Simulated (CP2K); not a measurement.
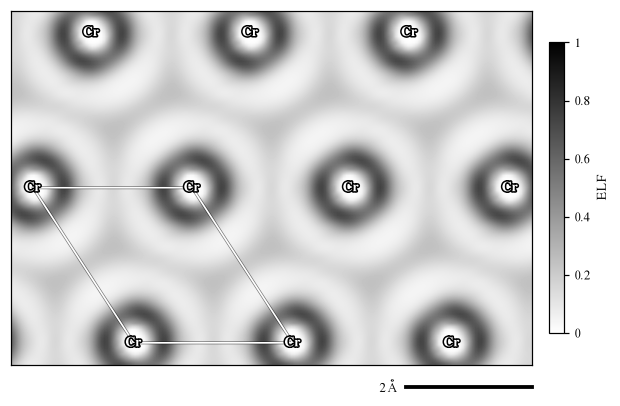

Cr. Electron localisation function of the up spins on the (011̄) plane of the conventional cell.

Space group P-1; a structure from a database of computed crystals, not necessarily the ambient phase; changed on purpose from its base cell (cell strained at random at fixed volume); computed pressure about −32 GPa in this cell; spin-polarised, but the moments vanished.

Level of theory: Kohn-Sham DFT of a periodic cell, PBEsol, GTH-PBE with UZH-TZVP basis (short-range sets on d metals) (CP2K).

Input

```
&GLOBAL
  PROJECT cr_scf
  RUN_TYPE ENERGY_FORCE
  PRINT_LEVEL LOW
&END GLOBAL
&FORCE_EVAL
  METHOD QS
  STRESS_TENSOR ANALYTICAL
  &DFT
    BASIS_SET_FILE_NAME BASIS_MOLOPT_UCL
    POTENTIAL_FILE_NAME GTH_POTENTIALS
    UKS T
    MULTIPLICITY 5
    &MGRID
      CUTOFF 500
      REL_CUTOFF 60
      NGRIDS 4
    &END MGRID
    &QS
      METHOD GPW
      EPS_DEFAULT 1.0E-10
    &END QS
    &KPOINTS
      SCHEME MONKHORST-PACK 12 12 12
      GAMMA_CENTERED T
      SYMMETRY T
      SYMMETRY_BACKEND SPGLIB
    &END KPOINTS
    &SCF
      SCF_GUESS ATOMIC
      EPS_SCF 1.0E-6
      MAX_SCF 150
      ADDED_MOS 11 15
      CHOLESKY OFF
      EPS_EIGVAL 1.0E-7
      &DIAGONALIZATION ON
        ALGORITHM STANDARD
      &END DIAGONALIZATION
      &MIXING ON
        METHOD PULAY_MIXING
        ALPHA 0.4
        BETA 1.5
        NBUFFER 6
      &END MIXING
      &SMEAR ON
        METHOD FERMI_DIRAC
        ELECTRONIC_TEMPERATURE 580.23
      &END SMEAR
    &END SCF
    &XC
      &XC_FUNCTIONAL
        &PBE
          PARAMETRIZATION PBESOL
        &END PBE
      &END XC_FUNCTIONAL
    &END XC
    &PRINT
      &KPOINTS ON
      &END KPOINTS
      &MULLIKEN ON
      &END MULLIKEN
      &MO ON
        ENERGIES T
        OCCUPATION_NUMBERS T
        &EACH
          QS_SCF 0
        &END EACH
        ADD_LAST NUMERIC
      &END MO
      &LOWDIN ON
      &END LOWDIN
      &HIRSHFELD ON
        SHAPE_FUNCTION DENSITY
      &END HIRSHFELD
      &E_DENSITY_CUBE ON
        STRIDE 2
      &END E_DENSITY_CUBE
      &V_HARTREE_CUBE ON
        STRIDE 2
      &END V_HARTREE_CUBE
      &ELF_CUBE ON
        STRIDE 2
      &END ELF_CUBE
    &END PRINT
  &END DFT
  &SUBSYS
    &CELL
      A 2.5268984607 0.0000000000 0.0000000000
      B -0.9267953004 2.4647575612 0.0000000000
      C -0.8098581739 -1.1718665015 2.1008474326
      PERIODIC XYZ
    &END CELL
    &COORD
      SCALED
      Cr  0.0065450000 -0.0049150000 -0.0232640000
    &END COORD
    &KIND Cr
      BASIS_SET TZVP-MOLOPT-SR-GTH-q14
      POTENTIAL GTH-PBE-q14
      MAGNETIZATION 3.0
    &END KIND
    &PRINT
      &ATOMIC_COORDINATES ON
      &END ATOMIC_COORDINATES
      &CELL ON
      &END CELL
    &END PRINT
  &END SUBSYS
  &PRINT
    &FORCES ON
    &END FORCES
    &STRESS_TENSOR ON
    &END STRESS_TENSOR
  &END PRINT
&END FORCE_EVAL
```

Run with:

```sh
OMP_NUM_THREADS=1 cp2k.psmp -i cr_scf.inp -o cr_scf.out
```

Below, planes, directions and counts refer to the conventional cell (a = 2.53 Å, b = 2.54 Å, c = 2.59 Å, α = 110.09°, β = 107.76°, γ = 108.61°).

Question: Read the bonding off the picture.

Answer: The section cuts through Cr sites.
Cr–Cr (2.53 Å): the ELF is about 0.15 at the midpoint.
Cr–Cr (2.63 Å): the ELF is about 0.15 at the midpoint.
The features right at Cr lie inside the core regions, where the map follows smoothed inner orbitals and isn't to be read closely.

Time and hardware: the PBEsol single point behind this took 5.3 min of wall time on one thread of AMD EPYC 7R43 (Zen 3). The host was shared, so the time is rough.
